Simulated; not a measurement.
**AlSiH (triplet): wB97M-V, B2PLYP over vertical spin and charge gaps, def2-QZVPP**

How well do these functionals follow the top wave-function level for AlSiH (triplet) over vertical spin and charge gaps?

The runs use an electronic-structure code, Gaussian basis; def2-QZVPP, all electrons in the functionals, frozen cores in the correlation of double hybrids and RPA.

To be run: wB97M-V, B2PLYP, at charge 0, triplet; charge 0, singlet; charge 0, quintet; charge 1, doublet; charge 1, quartet.

2 further runs of the same task are left out: 2 set aside as unsound or not needed.

## Step 1: The system

The geometry is a PBE0/def2-TZVP stationary point (not a proven minimum).

3 atoms, charge 0, spin multiplicity 3.

Atoms are counted from 1 here; the program's logs count them from 0.

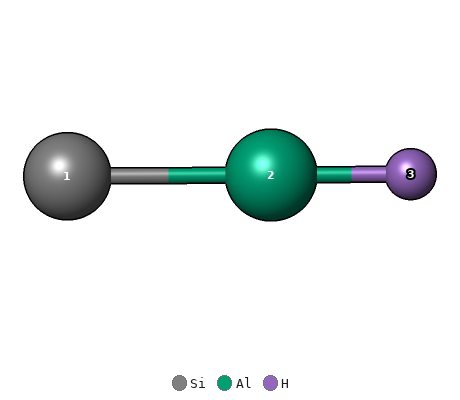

The geometry (silicon grey, aluminium teal, hydrogen purple); atoms are numbered from 1 in the order of the file.

No dispersion term is added; wB97M-V holds VV10 nonlocal correlation.

The geometry shown and the zero of energy belong to the point charge 0, triplet. The yardstick, UCCSD(T), and other wave-function levels (R restricted, U unrestricted, valence and pair active spaces) come from earlier runs.

## Step 2: wB97M-V, charge 0, triplet

Contents of in.yaml:

```yaml
crystal:
  periodic: [false, false, false]
  atoms:
    - {symbol: Si, position_ang: [0.000000, 0.000000, 2.088600]}
    - {symbol: Al, position_ang: [0.000000, 0.000000, -0.244867]}
    - {symbol: H, position_ang: [0.000000, 0.000000, -1.843733]}
basis:
  gaussian: {orbitals: "def2-QZVPP.json"}
magnetization: {spin_polarized: true, initial_magnetization: 2}
hamiltonian: {xc: {name: wB97M-V}}
output: {orbitals: {seedname: orbitals}}
```

Started as:

```bash
> dft run in.yaml --threads 1 --pin off --events-out ev --progress --plain --max-ram 2393MiB
```

Output:

```text
Functional definition: wB97M-V
  name "wB97M-V"
  cite "Mardirossian & Head-Gordon, J. Chem. Phys. 144, 214110 (2016) doi:10.1063/1.4952647"
  cite "Becke, J. Chem. Phys. 107, 8554 (1997) doi:10.1063/1.475007"
  cite "Vydrov & Van Voorhis, J. Chem. Phys. 133, 244103 (2010) doi:10.1063/1.3521275"
  # Of w^i u^j: cxij and so on, Table III.
  parameter omega = 0.3/bohr
  parameter cx = 0.15
  parameter cx01 = 1.007
  parameter cx10 = 0.259
  parameter css00 = 0.443
  parameter css04 = -1.437
  parameter css10 = -4.535
  parameter css20 = -3.390
  parameter css43 = 4.278
  parameter cos00 = 1.000
  parameter cos10 = 1.358
  parameter cos20 = 2.924
  parameter cos21 = -8.812
  parameter cos60 = -1.390
  parameter cos61 = 9.142
  parameter b = 6.0
  parameter c = 0.01
  gx(w, u) = 1 - cx + cx01*u + cx10*w
  gss(w, u) = css00 + css04*u^4 + css10*w + css20*w^2 + css43*w^4*u^3
  gos(w, u) = cos00 + cos10*w + (cos20 + cos21*u)*w^2 + (cos60 + cos61*u)*w^6
  exchange = spin_sum(e_x_unif_sr(omega)*gx(b97_w, b97_u_x)) + cx*exact_x_sr(omega) + exact_x_lr(omega)
  correlation = spin_sum(e_c_pw_mod_same_spin*gss(b97_w, b97_u_same))
      + integral(e_c_pw_mod_opposite_spin*gos(b97_w_opposite, b97_u_opposite)) + vv10(b, c)
777 factors; their error is unknown
182 factors; integrals over basis functions are off by at most 5.8e-5 eV
mean field evaluation 1: about -14487.0781 eV, gradient 6.2e0 eV
mean field evaluation 2: about -14487.3837 eV, gradient 2.4e0 eV
mean field evaluation 4: about -14487.4379 eV, gradient 3.0e-1 eV
mean field evaluation 8: about -14487.4483 eV, gradient 8.5e-2 eV
mean field evaluation 16: about -14487.4484 eV, gradient 3.5e-4 eV
mean field -14487.44843896 eV, -532.4039101864 hartree, gradient 2.4e-5 eV, S^2 2.002708; 0 other end points of the search recorded, 0 dependent functions left out
reference -14487.44848537 eV, -532.4039118922 hartree; 15, 13 occupied and 155, 157 virtual orbitals, 777 factors
Total energy: -14487.44848537 eV, -532.4039118922 hartree
```

It took 15 s on 1 thread of Arm Neoverse V2, shared host; peak memory 0.45 GiB.

From the report: ⟨S²⟩ of the determinant 2.003 (pure triplet: 2.00).

## Step 3: wB97M-V, charge 0, singlet

in.yaml: that of step 2 with these lines changed.

```diff
@@ -8,3 +8,3 @@
   gaussian: {orbitals: "def2-QZVPP.json"}
-magnetization: {spin_polarized: true, initial_magnetization: 2}
+magnetization: {spin_polarized: true, initial_magnetization: 0}
 hamiltonian: {xc: {name: wB97M-V}}
```

The command is unchanged.

Output:

```text
Functional definition: wB97M-V
  name "wB97M-V"
  cite "Mardirossian & Head-Gordon, J. Chem. Phys. 144, 214110 (2016) doi:10.1063/1.4952647"
  cite "Becke, J. Chem. Phys. 107, 8554 (1997) doi:10.1063/1.475007"
  cite "Vydrov & Van Voorhis, J. Chem. Phys. 133, 244103 (2010) doi:10.1063/1.3521275"
  # Of w^i u^j: cxij and so on, Table III.
  parameter omega = 0.3/bohr
  parameter cx = 0.15
  parameter cx01 = 1.007
  parameter cx10 = 0.259
  parameter css00 = 0.443
  parameter css04 = -1.437
  parameter css10 = -4.535
  parameter css20 = -3.390
  parameter css43 = 4.278
  parameter cos00 = 1.000
  parameter cos10 = 1.358
  parameter cos20 = 2.924
  parameter cos21 = -8.812
  parameter cos60 = -1.390
  parameter cos61 = 9.142
  parameter b = 6.0
  parameter c = 0.01
  gx(w, u) = 1 - cx + cx01*u + cx10*w
  gss(w, u) = css00 + css04*u^4 + css10*w + css20*w^2 + css43*w^4*u^3
  gos(w, u) = cos00 + cos10*w + (cos20 + cos21*u)*w^2 + (cos60 + cos61*u)*w^6
  exchange = spin_sum(e_x_unif_sr(omega)*gx(b97_w, b97_u_x)) + cx*exact_x_sr(omega) + exact_x_lr(omega)
  correlation = spin_sum(e_c_pw_mod_same_spin*gss(b97_w, b97_u_same))
      + integral(e_c_pw_mod_opposite_spin*gos(b97_w_opposite, b97_u_opposite)) + vv10(b, c)
777 factors; their error is unknown
182 factors; integrals over basis functions are off by at most 5.8e-5 eV
mean field evaluation 1: about -14486.3758 eV, gradient 6.2e0 eV
mean field evaluation 2: about -14486.6960 eV, gradient 2.3e0 eV
mean field evaluation 4: about -14486.7495 eV, gradient 3.1e-1 eV
mean field evaluation 8: about -14486.7601 eV, gradient 8.2e-2 eV
mean field evaluation 16: about -14486.7601 eV, gradient 3.3e-5 eV
mean field evaluation 32: about -14486.6806 eV, gradient 8.3e-1 eV
mean field evaluation 64: about -14486.8119 eV, gradient 1.6e0 eV
mean field -14487.15833667 eV, -532.3932491241 hartree, gradient 1.6e-5 eV, S^2 1.002636; 5 other end points of the search recorded, 0 dependent functions left out
reference -14487.15838315 eV, -532.3932508319 hartree; 14, 14 occupied and 156, 156 virtual orbitals, 777 factors
Total energy: -14487.15838315 eV, -532.3932508319 hartree
```

Run time: 55 s. Hardware: 1 thread of Arm Neoverse V2, shared host; peak memory 0.49 GiB.

From the report: ⟨S²⟩ of the determinant 1.003 (pure singlet: 0.00). The determinant is far from a pure spin state, so its energy mixes those of several spin states (harmless only where they are near-degenerate, as at dissociation).

From charge 0, triplet: +0.290 eV.

## Step 4: wB97M-V, charge 0, quintet

in.yaml: that of step 3 with these lines changed.

```diff
@@ -8,3 +8,3 @@
   gaussian: {orbitals: "def2-QZVPP.json"}
-magnetization: {spin_polarized: true, initial_magnetization: 0}
+magnetization: {spin_polarized: true, initial_magnetization: 4}
 hamiltonian: {xc: {name: wB97M-V}}
```

Launched as before.

Output:

```text
Functional definition: wB97M-V
  name "wB97M-V"
  cite "Mardirossian & Head-Gordon, J. Chem. Phys. 144, 214110 (2016) doi:10.1063/1.4952647"
  cite "Becke, J. Chem. Phys. 107, 8554 (1997) doi:10.1063/1.475007"
  cite "Vydrov & Van Voorhis, J. Chem. Phys. 133, 244103 (2010) doi:10.1063/1.3521275"
  # Of w^i u^j: cxij and so on, Table III.
  parameter omega = 0.3/bohr
  parameter cx = 0.15
  parameter cx01 = 1.007
  parameter cx10 = 0.259
  parameter css00 = 0.443
  parameter css04 = -1.437
  parameter css10 = -4.535
  parameter css20 = -3.390
  parameter css43 = 4.278
  parameter cos00 = 1.000
  parameter cos10 = 1.358
  parameter cos20 = 2.924
  parameter cos21 = -8.812
  parameter cos60 = -1.390
  parameter cos61 = 9.142
  parameter b = 6.0
  parameter c = 0.01
  gx(w, u) = 1 - cx + cx01*u + cx10*w
  gss(w, u) = css00 + css04*u^4 + css10*w + css20*w^2 + css43*w^4*u^3
  gos(w, u) = cos00 + cos10*w + (cos20 + cos21*u)*w^2 + (cos60 + cos61*u)*w^6
  exchange = spin_sum(e_x_unif_sr(omega)*gx(b97_w, b97_u_x)) + cx*exact_x_sr(omega) + exact_x_lr(omega)
  correlation = spin_sum(e_c_pw_mod_same_spin*gss(b97_w, b97_u_same))
      + integral(e_c_pw_mod_opposite_spin*gos(b97_w_opposite, b97_u_opposite)) + vv10(b, c)
777 factors; their error is unknown
182 factors; integrals over basis functions are off by at most 5.8e-5 eV
mean field evaluation 1: about -14483.6116 eV, gradient 7.4e0 eV
mean field evaluation 2: about -14483.9721 eV, gradient 2.2e0 eV
mean field evaluation 4: about -14484.0124 eV, gradient 2.9e-1 eV
mean field evaluation 8: about -14484.0219 eV, gradient 8.9e-2 eV
mean field evaluation 16: about -14484.0220 eV, gradient 6.6e-4 eV
mean field evaluation 32: about -14484.2350 eV, gradient 9.8e-2 eV
mean field -14484.23527994 eV, -532.2858287703 hartree, gradient 5.8e-6 eV, S^2 6.002594; 4 other end points of the search recorded, 0 dependent functions left out
reference -14484.23532270 eV, -532.2858303421 hartree; 16, 12 occupied and 154, 158 virtual orbitals, 777 factors
Total energy: -14484.23532270 eV, -532.2858303421 hartree
```

Wall time 76 s (1 thread of Arm Neoverse V2, shared host); peak memory 0.58 GiB.

From the report: ⟨S²⟩ of the determinant 6.003 (pure quintet: 6.00).

From charge 0, triplet: +3.213 eV.

## Step 5: wB97M-V, charge 1, doublet

in.yaml: that of step 4 with these lines changed.

```diff
@@ -8,3 +8,4 @@
   gaussian: {orbitals: "def2-QZVPP.json"}
-magnetization: {spin_polarized: true, initial_magnetization: 4}
+total_charge: 1
+magnetization: {spin_polarized: true, initial_magnetization: 1}
 hamiltonian: {xc: {name: wB97M-V}}
```

Launched as before.

Output:

```text
Functional definition: wB97M-V
  name "wB97M-V"
  cite "Mardirossian & Head-Gordon, J. Chem. Phys. 144, 214110 (2016) doi:10.1063/1.4952647"
  cite "Becke, J. Chem. Phys. 107, 8554 (1997) doi:10.1063/1.475007"
  cite "Vydrov & Van Voorhis, J. Chem. Phys. 133, 244103 (2010) doi:10.1063/1.3521275"
  # Of w^i u^j: cxij and so on, Table III.
  parameter omega = 0.3/bohr
  parameter cx = 0.15
  parameter cx01 = 1.007
  parameter cx10 = 0.259
  parameter css00 = 0.443
  parameter css04 = -1.437
  parameter css10 = -4.535
  parameter css20 = -3.390
  parameter css43 = 4.278
  parameter cos00 = 1.000
  parameter cos10 = 1.358
  parameter cos20 = 2.924
  parameter cos21 = -8.812
  parameter cos60 = -1.390
  parameter cos61 = 9.142
  parameter b = 6.0
  parameter c = 0.01
  gx(w, u) = 1 - cx + cx01*u + cx10*w
  gss(w, u) = css00 + css04*u^4 + css10*w + css20*w^2 + css43*w^4*u^3
  gos(w, u) = cos00 + cos10*w + (cos20 + cos21*u)*w^2 + (cos60 + cos61*u)*w^6
  exchange = spin_sum(e_x_unif_sr(omega)*gx(b97_w, b97_u_x)) + cx*exact_x_sr(omega) + exact_x_lr(omega)
  correlation = spin_sum(e_c_pw_mod_same_spin*gss(b97_w, b97_u_same))
      + integral(e_c_pw_mod_opposite_spin*gos(b97_w_opposite, b97_u_opposite)) + vv10(b, c)
777 factors; their error is unknown
182 factors; integrals over basis functions are off by at most 5.8e-5 eV
mean field evaluation 1: about -14479.5419 eV, gradient 7.2e0 eV
mean field evaluation 2: about -14479.8921 eV, gradient 2.1e0 eV
mean field evaluation 4: about -14479.9170 eV, gradient 1.7e-1 eV
mean field evaluation 8: about -14479.9231 eV, gradient 2.9e-2 eV
mean field evaluation 16: about -14479.9231 eV, gradient 5.0e-5 eV
mean field -14479.92310635 eV, -532.1273593138 hartree, gradient 4.9e-5 eV, S^2 0.751631; 1 other end points of the search recorded, 0 dependent functions left out
reference -14479.92315663 eV, -532.1273611617 hartree; 14, 13 occupied and 156, 157 virtual orbitals, 777 factors
Total energy: -14479.92315663 eV, -532.1273611617 hartree
```

It took 22 s on 1 thread of Arm Neoverse V2, shared host; peak memory 0.46 GiB.

From the report: ⟨S²⟩ of the determinant 0.752 (pure doublet: 0.75).

From charge 0, triplet: +7.525 eV.

## Step 6: wB97M-V, charge 1, quartet

in.yaml: that of step 5 with these lines changed.

```diff
@@ -9,3 +9,3 @@
 total_charge: 1
-magnetization: {spin_polarized: true, initial_magnetization: 1}
+magnetization: {spin_polarized: true, initial_magnetization: 3}
 hamiltonian: {xc: {name: wB97M-V}}
```

Same command.

Output:

```text
Functional definition: wB97M-V
  name "wB97M-V"
  cite "Mardirossian & Head-Gordon, J. Chem. Phys. 144, 214110 (2016) doi:10.1063/1.4952647"
  cite "Becke, J. Chem. Phys. 107, 8554 (1997) doi:10.1063/1.475007"
  cite "Vydrov & Van Voorhis, J. Chem. Phys. 133, 244103 (2010) doi:10.1063/1.3521275"
  # Of w^i u^j: cxij and so on, Table III.
  parameter omega = 0.3/bohr
  parameter cx = 0.15
  parameter cx01 = 1.007
  parameter cx10 = 0.259
  parameter css00 = 0.443
  parameter css04 = -1.437
  parameter css10 = -4.535
  parameter css20 = -3.390
  parameter css43 = 4.278
  parameter cos00 = 1.000
  parameter cos10 = 1.358
  parameter cos20 = 2.924
  parameter cos21 = -8.812
  parameter cos60 = -1.390
  parameter cos61 = 9.142
  parameter b = 6.0
  parameter c = 0.01
  gx(w, u) = 1 - cx + cx01*u + cx10*w
  gss(w, u) = css00 + css04*u^4 + css10*w + css20*w^2 + css43*w^4*u^3
  gos(w, u) = cos00 + cos10*w + (cos20 + cos21*u)*w^2 + (cos60 + cos61*u)*w^6
  exchange = spin_sum(e_x_unif_sr(omega)*gx(b97_w, b97_u_x)) + cx*exact_x_sr(omega) + exact_x_lr(omega)
  correlation = spin_sum(e_c_pw_mod_same_spin*gss(b97_w, b97_u_same))
      + integral(e_c_pw_mod_opposite_spin*gos(b97_w_opposite, b97_u_opposite)) + vv10(b, c)
777 factors; their error is unknown
182 factors; integrals over basis functions are off by at most 5.8e-5 eV
mean field evaluation 1: about -14478.5677 eV, gradient 8.3e0 eV
mean field evaluation 2: about -14478.9981 eV, gradient 3.6e0 eV
mean field evaluation 4: about -14479.0767 eV, gradient 4.3e-1 eV
mean field evaluation 8: about -14479.0861 eV, gradient 4.1e-2 eV
mean field evaluation 16: about -14479.0904 eV, gradient 4.1e-4 eV
mean field -14479.09039723 eV, -532.0967578183 hartree, gradient 4.1e-5 eV, S^2 3.754503; 0 other end points of the search recorded, 0 dependent functions left out
reference -14479.09044502 eV, -532.0967595743 hartree; 15, 12 occupied and 155, 158 virtual orbitals, 777 factors
Total energy: -14479.09044502 eV, -532.0967595743 hartree
```

Wall time 15 s (1 thread of Arm Neoverse V2, shared host); peak memory 0.45 GiB.

From the report: ⟨S²⟩ of the determinant 3.755 (pure quartet: 3.75).

From charge 0, triplet: +8.358 eV.

(Continued in part 2 of 2.)
